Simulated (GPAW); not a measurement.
# Optical response of GaP

Aim: the dielectric function of GaP, and the optical constants that follow from it.

Program: GPAW 26.7.0. Level of theory: DFT, PBE, plane-wave PAW (GPAW data sets), scalar-relativistic, RPA, optical limit. Results are calculated unless marked as measured.

### Step 1. Set-up

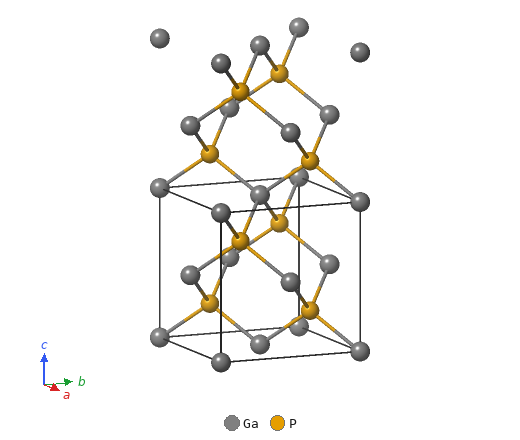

Start, viewed slightly off an axis; gallium grey, phosphorus orange. 1×1×2 cells are drawn. This picture shows the conventional cell, with its axes. Bonds to atoms that aren't drawn are left out. Some periodic images of atoms are drawn too.

### Step 2. Ground state

The self-consistent density comes first; it also tells whether there is a gap, which decides the occupations and the need for a Drude term.

This step: DFT, PBE, plane-wave PAW (GPAW data sets), scalar-relativistic, ground state (GPAW 26.7.0).

File gs.py:

```python
from ase import Atoms
from ase.dft.bandgap import bandgap
from gpaw import GPAW, PW, FermiDirac

atoms = Atoms(['Ga', 'P'],
              cell=[[0.000000000000, 2.725250000000, 2.725250000000],
                    [2.725250000000, 0.000000000000, 2.725250000000],
                    [2.725250000000, 2.725250000000, 0.000000000000]],
              scaled_positions=[[0.000000000000, 0.000000000000, 0.000000000000],
                                [0.750000000000, 0.750000000000, 0.750000000000]],
              pbc=[True, True, True])
atoms.calc = GPAW(mode=PW(500), xc='PBE', kpts={'size': (7, 7, 7), 'gamma': True},
                  occupations=FermiDirac(0.05), maxiter=150, txt='gs.txt')
print('energy (eV)', atoms.get_potential_energy())
print('Fermi level (eV)', atoms.calc.get_fermi_level())
print('valence electrons', atoms.calc.get_number_of_electrons())
print('gap (eV)', bandgap(atoms.calc, output=None)[0])
print('direct gap (eV)', bandgap(atoms.calc, direct=True, output=None)[0])
atoms.calc.write('gs.gpw')
```

On the command line:

```sh
$ OMP_NUM_THREADS=1 python gs.py
```

Numbers of over 12 decimals in the logs are rounded to 6 here.

Log:

```text
__  _  _
 | _ |_)|_||  |
 |__||  | ||/\| - 26.7.0

Versions:
  Python: 3.12.14
  ASE:    3.29.0
  Numpy:  2.5.5
  Scipy:  1.18.1
  Libxc:  7.0.0

Input parameters:
  mode=PW(ecut=500.0),
  kpts=MonkhorstPack(size=(7, 7, 7), gamma=True),
  maxiter=150,
  occupations=Occupations(name='fermi-dirac', width=0.05, fixmagmom=False),
  xc=XC(name='PBE')

Diagonalizing LCAO Hamiltonian
Converting LCAO to pw mode

                    P

       Ga

Atoms  # Å, Bohr magnetons
|   | symbol |        x |        y |        z |    initial magnetic moments |
| 0 |     Ga | 0.000000 | 0.000000 | 0.000000 | ( 0.0000,  0.0000,  0.0000) |
| 1 |      P | 4.087875 | 4.087875 | 4.087875 | ( 0.0000,  0.0000,  0.0000) |

Unit cell  # Å
| periodic |        x |        y |        z |  lengths |    angles |
|      yes | 0.000000 | 2.725250 | 2.725250 | 3.854086 | 60.000000 |
|      yes | 2.725250 | 0.000000 | 2.725250 | 3.854086 | 60.000000 |
|      yes | 2.725250 | 2.725250 | 0.000000 | 3.854086 | 60.000000 |

Number of symmetries: 24
Symmetry operations  # r_c * U_cc + t_c -> r_c
|    | kind |            matrix            |
|  0 |  E   |  1, 0, 0,  0, 1, 0,  0, 0, 1 |
|  1 |  σ   |  1, 0, 0,  0, 0, 1,  0, 1, 0 |
|  2 |  σ   |  1, 0,-1,  0, 1,-1,  0, 0,-1 |
|  3 |  C3  |  1, 0,-1,  0, 0,-1,  0, 1,-1 |
|  4 |  C3  |  1,-1, 0,  0,-1, 1,  0,-1, 0 |
|  5 |  σ   |  1,-1, 0,  0,-1, 0,  0,-1, 1 |
|  6 |  σ   |  0, 1, 0,  1, 0, 0,  0, 0, 1 |
|  7 |  C3  |  0, 1, 0,  0, 0, 1,  1, 0, 0 |
|  8 |  C2  |  0, 1,-1,  1, 0,-1,  0, 0,-1 |
|  9 |  S4  |  0, 1,-1,  0, 0,-1,  1, 0,-1 |
| 10 |  C3  |  0, 0, 1,  1, 0, 0,  0, 1, 0 |
| 11 |  σ   |  0, 0, 1,  0, 1, 0,  1, 0, 0 |
| 12 |  S4  |  0, 0,-1,  1, 0,-1,  0, 1,-1 |
| 13 |  C3  |  0, 0,-1,  0, 1,-1,  1, 0,-1 |
| 14 |  S4  |  0,-1, 1,  1,-1, 0,  0,-1, 0 |
| 15 |  C2  |  0,-1, 1,  0,-1, 0,  1,-1, 0 |
| 16 |  C3  |  0,-1, 0,  1,-1, 0,  0,-1, 1 |
| 17 |  S4  |  0,-1, 0,  0,-1, 1,  1,-1, 0 |
| 18 |  S4  | -1, 1, 0, -1, 0, 1, -1, 0, 0 |
| 19 |  C3  | -1, 1, 0, -1, 0, 0, -1, 0, 1 |
| 20 |  C3  | -1, 0, 1, -1, 1, 0, -1, 0, 0 |
| 21 |  S4  | -1, 0, 1, -1, 0, 0, -1, 1, 0 |
| 22 |  σ   | -1, 0, 0, -1, 1, 0, -1, 0, 1 |
| 23 |  C2  | -1, 0, 0, -1, 0, 1, -1, 1, 0 |

BZ-sampling:
  Number of BZ points: 343
  Number of IBZ points: 20

  Monkhorst-Pack size: [7, 7, 7]
  Monkhorst-Pack shift: [0, 0, 0]

K-points  # in reciprocal-cell coordinates
|     |                                coordinates |     weight |
|   0 | (  0.00000000,   0.00000000,   0.00000000) | 0.00291545 |
|   1 | (  0.14285714,   0.14285714,   0.00000000) | 0.01749271 |
|   2 | (  0.14285714,   0.14285714,   0.14285714) | 0.02332362 |
|   3 | (  0.28571429,   0.14285714,   0.14285714) | 0.03498542 |
|   4 | (  0.28571429,   0.28571429,   0.00000000) | 0.01749271 |
|   5 | (  0.28571429,   0.28571429,   0.14285714) | 0.06997085 |
|   6 | (  0.28571429,   0.28571429,   0.28571429) | 0.02332362 |
|   7 | (  0.42857143,  -0.28571429,  -0.28571429) | 0.03498542 |
|   8 | (  0.42857143,   0.28571429,  -0.42857143) | 0.13994169 |
|   9 | (  0.42857143,   0.28571429,  -0.28571429) | 0.06997085 |
| ... |                                            |            |
|  19 | (  0.42857143,   0.42857143,   0.42857143) | 0.02332362 |

Plane wave coefficients: 1040
Cutoff: 500.0 eV

Spin-components: 1 (collinear spins)
Bands:           8
Projectors:      10
Spin-degeneracy: 2
Datatype:        complex128

Parallelization:
  kpt:    1
  domain: 1
  band:   1

Density:
  Valence electrons: 8.0
  Components: 1
  Grid points: [20 20 20]
  Charge: 0.0  # |e|

Potential:
  Grid points: [20 20 20]

species:
  Ga:
    name:    Gallium
    id:
    Z:       31.0
    valence: 3
    core:    28
    charge:  0.0  # [|e|]
    compensation charges:
      type: gauss
      rc: 0.37  # [Å]
      lmax: 2
    cutoffs:
      filter: 2.06  # [Å]
      core: 4.17  # [Å]
    projectors
    | kind |    occ | energy [eV] | rcut [Å] |
    |   4s |  2.000 |      -8.945 |    1.164 |
    |   4p |  1.000 |      -2.580 |    1.164 |
    |    s |        |      18.266 |    1.164 |
    |    p |        |      24.631 |    1.164 |
    |    d |        |       0.000 |    1.164 |

    Using partial waves for Ga as LCAO basis

  P:
    name:    Phosphorus
    id:
    Z:       15.0
    valence: 5
    core:    10
    charge:  0.0  # [|e|]
    compensation charges:
      type: gauss
      rc: 0.30  # [Å]
      lmax: 2
    cutoffs:
      filter: 1.69  # [Å]
      core: 1.81  # [Å]
    projectors
    | kind |    occ | energy [eV] | rcut [Å] |
    |   3s |  2.000 |     -13.968 |    0.953 |
    |   3p |  3.000 |      -5.506 |    0.953 |
    |    s |        |      13.244 |    0.953 |
    |    p |        |      21.705 |    0.953 |
    |    d |        |       0.000 |    0.953 |

    Using partial waves for P as LCAO basis

Reference energy: -62187.585188  # eV

eigensolver:
  PPCG
  Converge bands: occupied
  niter=2

density mixing:
  MSR1-Mixer
  Pratt-step length: 0.05
  Maximum mixing coefficient: 0.75
  Old densities: 10
  SVD Regularization: 0.005
  Good broyden scale: 1.0
  Trust region scale: 1.0
  Backstep threshold: 4.0
  History deletion threshold: 6.0
  Fourier metric: weight=20.0, sigma=0.015

occupation numbers:
  Fermi-Dirac:
    width: 0.0500  # eV

poisson solver:
  ecut: 4000.0  # eV

xc functional:
  name: PBE with 2 nearest neighbor stencil

convergence criteria:
- Maximum [total energy] change in last 3 cyles: 0.0005 eV / valence electron
- Maximum integral of absolute [dens]ity change: 0.0001 electrons / valence electron
- Maximum integral of absolute [eigenst]ate change: 4e-08 eV^2 / valence electron
maximum number of iterations: 150

SCF iterations
|iter     |      energy | eigst |  dens |
|iter:   1||   -9.214329 | -0.28 |       |
|iter:   2||   -9.180848 | -2.24 | -0.83 |
|iter:   3||   -9.031649 | -1.74 | -0.87 |
|iter:   4||   -9.032694 | -3.18 | -1.50 |
|iter:   5||   -9.033008c| -4.24 | -2.04 |
|iter:   6||   -9.033052c| -5.52 | -2.76 |
|iter:   7||   -9.033053c| -6.94 | -3.81 |
|iter:   8||   -9.033053c| -7.98c| -4.41c|

Converged in 8 steps
SCF loop duration: 1.627 s (0.203 s/step)
Energy contributions relative to reference atoms: (reference = -62187.585188)

Energy contributions:
  Kinetic:          24.597510
  Coulomb:         -21.581859
  Zero:              0.014509
  External:          0.000000
  Xc:              -12.063213
  Entropy:          -0.000000
  Spinorbit:         0.000000
  ----------------------------
  Free energy:      -9.033053
  Extrapolated:     -9.033053

dipole moment: (-10.816895, -10.816895, -10.816895)  # |e|*Ang

Fermi level: 5.742
Eigenvalues  # (at kpt = [0.000, 0.000, 0.000])
| band index |      eig [eV] | occ [0-2] |
|          0 |        -7.507 |     2.000 |
|          1 |         4.956 |     2.000 |
|          2 |         4.956 |     2.000 |
|          3 |         4.956 |     2.000 |
|          4 |         6.850 |     0.000 |
|          5 |         8.886 |     0.000 |
|          6 |         8.886 |     0.000 |
|          7 |         8.886 |     0.000 |

Gap: 1.613 eV
Transition (v -> c):
  (s=0, k=0, n=3, [0.00, 0.00, 0.00]) -> (s=0, k=16, n=4, [0.43, 0.43, 0.00])
Direct/indirect transitions are different
Direct gap: 1.894 eV
Transition at: (s=0, k=0, n=3, [0.00, 0.00, 0.00])

--- standard output ---
energy (eV) -9.033053
Fermi level (eV) 5.742265
valence electrons 8.0
gap (eV) 1.613326
direct gap (eV) 1.894437
```

The job ended after 3.3 s (1 thread of Intel Xeon Platinum 8375C at 2.90GHz (Ice Lake), shared host; peak memory 0.14 GiB).

Read-outs, printed or worked out from the files:

| Item | Value |
| --- | --- |
| energy | -9.033 eV |
| Fermi energy | 5.742 eV |
| gap on the k-mesh | 1.613 eV |
| direct gap on the mesh | 1.894 eV |
| electrons | 8 |

There is a gap, 1.61 eV on this mesh (points off the mesh can give less), so no carriers' term is needed.

### Step 3. Bands for the response

The response needs many more empty bands than the density does.

This step: DFT, PBE, plane-wave PAW (GPAW data sets), scalar-relativistic, bands at fixed density (GPAW 26.7.0).

File nscf.py:

```python
from ase.dft.bandgap import bandgap
from gpaw import GPAW, FermiDirac

calc = GPAW('gs.gpw').fixed_density(kpts={'size': (11, 11, 11), 'gamma': True}, nbands=31, convergence={'bands': 25},
                                    occupations=FermiDirac(0.001), txt='nscf.txt')
print('gap (eV)', bandgap(calc, output=None)[0])
print('direct gap (eV)', bandgap(calc, direct=True, output=None)[0])
print('top band over the Fermi level (eV)', min(calc.get_eigenvalues(kpt=k)[24] for k in range(len(calc.get_ibz_k_points()))) - calc.get_fermi_level())
calc.write('full.gpw', mode='all')
```

On the command line:

```sh
$ OMP_NUM_THREADS=1 python nscf.py
```

Log:

```text
Diagonalizing LCAO Hamiltonian
Converting LCAO to pw mode
convergence criteria:
- Maximum integral of absolute [eigenst]ate change: 4e-08 eV^2 / valence electron
maximum number of iterations: 150

SCF iterations
|iter     |      energy | eigst |  dens |
|iter:   1||             | +3.39 |       |
|iter:   2||             | +1.56 |       |
|iter:   3||             | -0.73 |       |
|iter:   4||             | -2.12 |       |
|iter:   5||             | -3.70 |       |
|iter:   6||             | -4.94 |       |
|iter:   7||             | -6.46 |       |
|iter:   8||             | -7.50c|       |
SCF steps: 8
  __  _  _
 | _ |_)|_||  |
 |__||  | ||/\| - 26.7.0

Versions:
  Python: 3.12.14
  ASE:    3.29.0
  Numpy:  2.5.5
  Scipy:  1.18.1
  Libxc:  7.0.0

Input parameters:
  mode=PW(ecut=500.0),
  convergence={'bands': 25},
  gpts=array([20, 20, 20]),
  kpts=MonkhorstPack(size=(11, 11, 11), gamma=True),
  maxiter=150,
  nbands=31,
  occupations=Occupations(name='fermi-dirac', width=0.001, fixmagmom=False),
  parallel={},
  xc=XC(name='PBE')

--- standard output ---
gap (eV) 1.625680
direct gap (eV) 1.894437
top band over the Fermi level (eV) 26.875913
```

Wall time 13 s (1 thread); peak memory 0.18 GiB.

Numbers from this step:

```
gap on the k-mesh : 1.626 eV
```

### Step 4. Dielectric function, RPA

Transitions between filled and empty bands, summed over the zone, give the optical response, so mesh, band count and broadening shape it.

The induced potential is part of this response.

This step: DFT, PBE, plane-wave PAW (GPAW data sets), scalar-relativistic, RPA, optical limit (GPAW 26.7.0).

File df.py:

```python
from gpaw.response.df import DielectricFunction

df = DielectricFunction('full.gpw', frequencies={'type': 'nonlinear', 'domega0': 0.03, 'omega2': 8},
                        ecut=50,
                        eta=0.15,
                        nbands=25,
                        txt='df.txt')
for direction in ['x', 'z']:
    df.get_dielectric_function(xc='RPA', direction=direction, filename=f'df_{direction}.csv')
```

On the command line:

```sh
$ OMP_NUM_THREADS=1 python df.py
```

Log:

```text
Using integrator: PointIntegrator
NonLinearFrequencyDescriptor(from 0.000 to 43.870 eV, 448 points)
Nonperiodic BCs:  [False False False]
Using integrator: PointIntegrator
NonLinearFrequencyDescriptor(from 0.000 to 43.870 eV, 448 points)
Nonperiodic BCs:  [False False False]

Calculating chi0 body with:
    Ground state adapter containing:
    Number of spins: 1
    Number of kpoints: 1331
    Number of irreducible kpoints: 56
    Number of completely occupied states: 4
    Number of partially occupied states: 4

    Linear response parametrization:
    q_c: [0.0, 0.0, 0.0]
    Number of frequency points: 448
    Planewave cutoff: 50.0
    Number of bands: 25
    Number of planewaves: 27
    Broadening (eta): 0.15

Integrating chi0 body.

Symmetries of q_c:
    Direct symmetries (Uq -> q): 24
    Indirect symmetries (TUq -> q): 24
In total 48 allowed symmetries.

56 groups of equivalent kpoints. 95.792637% reduction.

Integral kind: spectral function

Calculating chi0 optical extensions with:
    Ground state adapter containing:
    Number of spins: 1
    Number of kpoints: 1331
    Number of irreducible kpoints: 56
    Number of completely occupied states: 4
    Number of partially occupied states: 4

    Linear response parametrization:
    Number of frequency points: 448
    Planewave cutoff: 50.0
    Number of bands: 25
    Number of planewaves: 27
    Broadening (eta): 0.15
Integrating chi0 head and wings.

Symmetries of q_c:
    Direct symmetries (Uq -> q): 24
    Indirect symmetries (TUq -> q): 24
In total 48 allowed symmetries.

56 groups of equivalent kpoints. 95.792637% reduction.

Integral kind: spectral function wings
```

Wall time 3.6 s (1 thread); peak memory 0.22 GiB.

Numbers from this step:

| Quantity | Value |
| --- | --- |
| electronic dielectric constant ε∞, mean over x, y and z (by symmetry where fewer were run) | 9.723 |
| main peak of Im epsilon, first axis | 4.466 eV |

The Im ε, E ∥ x or z has structure finer than the step of the table below, so its rows give means over 1 eV, whole bins alone (the curve runs from 0 to 14.0 eV). Peaks (eV: height): 4.5: 26.2, 5.3: 16.8.

Values under the direct gap are tails of Lorentzian lines. Table of Im ε, E ∥ x or z by photon energy; means over each step:

| photon energy (eV) | Im ε, E ∥ x or z |
| --- | --- |
| 1 | 0.219 |
| 2 | 1.45 |
| 3 | 8.23 |
| 4 | 15.5 |
| 5 | 14.4 |
| 6 | 8.23 |
| 7 | 4.92 |
| 8 | 2.93 |
| 9 | 2.05 |
| 10 | 1.68 |
| 11 | 1.20 |
| 12 | 0.860 |
| 13 | 0.614 |

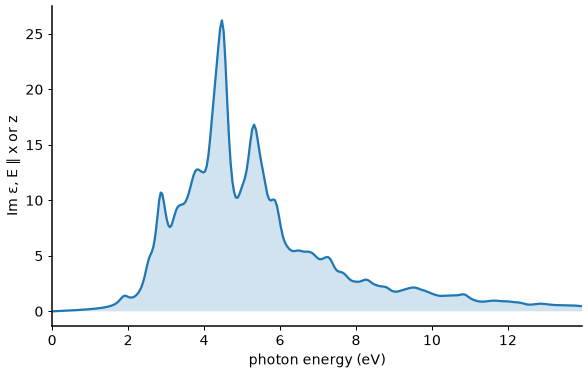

Im ε, E ∥ x or z against photon energy.

Table of Re ε, E ∥ x or z by photon energy:

| photon energy (eV) | Re ε, E ∥ x or z |
| --- | --- |
| 0 | 9.72 |
| 1 | 10.3 |
| 2 | 12.4 |
| 3 | 11.3 |
| 4 | 11.5 |
| 5 | 1.52 |
| 6 | -6.57 |
| 7 | -3.40 |
| 8 | -2.71 |
| 9 | -1.96 |
| 10 | -1.74 |
| 11 | -1.56 |
| 12 | -0.942 |
| 13 | -0.666 |

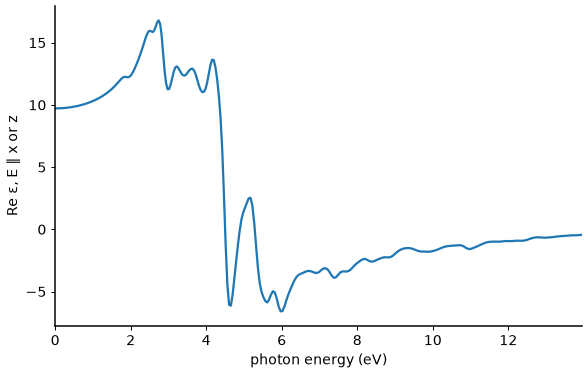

Re ε, E ∥ x or z against photon energy.

The reflectivity at normal incidence, E ∥ x or z has structure finer than the step of the table below, so its rows give means over 1 eV, whole bins alone (the curve runs from 0 to 14.0 eV). Peaks (eV: height): 2.8: 40.6, 4.6: 59.8, 6.0: 61.4, 7.8: 56.3, 10.1: 50.4, 11.2: 55.2, 12.5: 52.1.

The reflectivity at normal incidence, E ∥ x or z by photon energy; means over each step:

| photon energy (eV) | reflectivity at normal incidence, E ∥ x or z (%) |
| --- | --- |
| 1 | 27.7 |
| 2 | 32.2 |
| 3 | 37.8 |
| 4 | 44.3 |
| 5 | 50.2 |
| 6 | 56.9 |
| 7 | 51.4 |
| 8 | 52.9 |
| 9 | 48.2 |
| 10 | 47.6 |
| 11 | 49.3 |
| 12 | 47.4 |
| 13 | 45.7 |

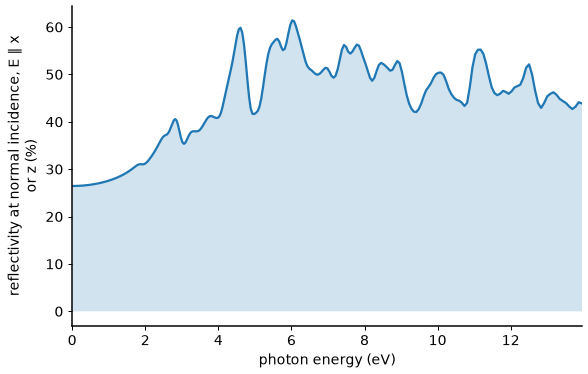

Reflectivity at normal incidence, E ∥ x or z against photon energy.

Refractive index n and extinction k against photon energy:

| photon energy (eV) | n | k |
| --- | --- | --- |
| 0 | 3.12 | 0 |
| 1 | 3.21 | 0.0311 |
| 2 | 3.52 | 0.186 |
| 3 | 3.57 | 1.21 |
| 4 | 3.78 | 1.66 |
| 5 | 2.53 | 2.22 |
| 6 | 1.38 | 2.91 |
| 7 | 1.11 | 2.15 |
| 8 | 0.741 | 1.80 |
| 9 | 0.590 | 1.52 |
| 10 | 0.556 | 1.43 |
| 11 | 0.455 | 1.33 |
| 12 | 0.422 | 1.06 |
| 13 | 0.362 | 0.893 |

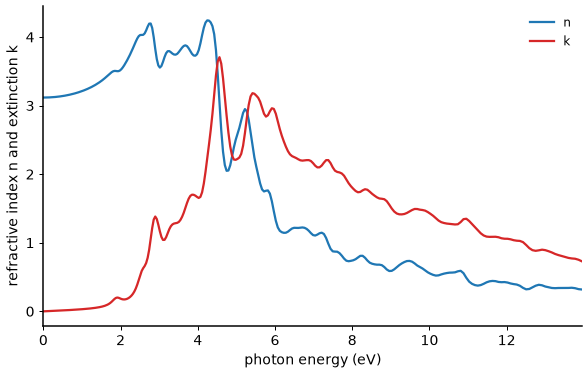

Refractive index n and extinction k, plotted against photon energy.

The Im ε, E ∥ x or z has structure finer than the step of the table below, so its rows give means over 0.5 eV, whole bins alone (the curve runs from 0 to 14.0 eV). Peaks (eV: height): without local fields 4.42: 30.5, 5.27: 19.6; with local fields 4.47: 26.2, 5.32: 16.8.

Values under the direct gap are tails of Lorentzian lines. Im ε, E ∥ x or z against photon energy; means over each step:

| photon energy (eV) | without local fields | with local fields |
| --- | --- | --- |
| 0.5 | 0.0945 | 0.0861 |
| 1.0 | 0.222 | 0.204 |
| 1.5 | 0.525 | 0.495 |
| 2.0 | 1.35 | 1.29 |
| 2.5 | 4.32 | 4.10 |
| 3.0 | 9.37 | 8.90 |
| 3.5 | 11.4 | 10.3 |
| 4.0 | 16.8 | 13.8 |
| 4.5 | 24.0 | 20.8 |
| 5.0 | 14.7 | 11.9 |
| 5.5 | 14.9 | 13.5 |
| 6.0 | 8.54 | 8.01 |
| 6.5 | 6.23 | 5.44 |
| 7.0 | 5.22 | 4.96 |
| 7.5 | 3.84 | 3.91 |
| 8.0 | 2.95 | 2.79 |
| 8.5 | 2.59 | 2.47 |
| 9.0 | 2.00 | 1.92 |
| 9.5 | 2.02 | 2.06 |
| 10.0 | 1.42 | 1.62 |
| 10.5 | 1.31 | 1.43 |
| 11.0 | 0.936 | 1.23 |
| 11.5 | 0.805 | 0.922 |
| 12.0 | 0.717 | 0.880 |
| 12.5 | 0.553 | 0.676 |
| 13.0 | 0.517 | 0.639 |
| 13.5 | 0.434 | 0.543 |

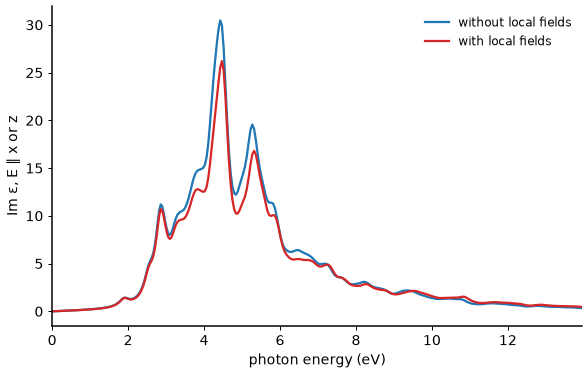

Im ε, E ∥ x or z against photon energy.

At chosen wavelengths:

| wavelength (nm) | n | k | R (%) | 1/α |
| --- | --- | --- | --- | --- |
| 1550 | 3.18 | 0.023 | 27.2 | 5.3 µm |
| 1064 | 3.25 | 0.039 | 28.0 | 2.2 µm |
| 633 | 3.51 | 0.195 | 31.1 | 258 nm |
| 450 | 4.20 | 0.956 | 39.9 | 37 nm |
| 405 | 3.58 | 1.082 | 35.4 | 30 nm |
| 365 | 3.75 | 1.282 | 38.0 | 23 nm |
| 248 | 2.53 | 2.215 | 41.7 | 8.9 nm |

Below the direct gap, k and the depth come from the tails of the Lorentzian lines, not from transitions.

Rows near the edge hang on the gap, which this functional as a rule makes too small, and phonon-assisted absorption is left out.

### Step 5. What came out

```yaml
electronic_dielectric_constant_eps_infinity_mean_over_x_y_and_z_by_symmetry_where_fewer_were_run_rpa: 9.72
main_peak_of_im_epsilon_first_axis: 4.47 eV
```

At this level (PBE, RPA) GaP has ε∞ = 9.72 and n = 3.18 at 1550 nm, and Im ε peaks at 4.5 eV. On the mesh the gap is 1.63 eV and the least direct gap 1.89 eV, so on this mesh the band edges lie at different points. Local fields change the static value along x from 10.66 to 9.72 (-9 %). Distinct maxima of Im ε, read by a parabola through the highest points, lie at 2.87 eV (11), 4.47 eV (26) and 5.32 eV (17). Excitons and phonon-assisted transitions are missing; PBE gaps are as a rule too small, which pulls the onset down and ε∞ up. The sum runs over mesh points, so small or evenly spaced maxima can still be ripples of the mesh.

[Machine, clock and banner lines and Python warnings are left out of the logs.]

[Logs are printed without paths, hosts, clocks, repeated set-up lines and the standing remarks that a program may print on its own settings, such as how far it seeks lower states.]

[Hosts, paths, dates, database ids (printed as entryN), source tags and the programs' standing remarks are cut or masked in the printed files.]
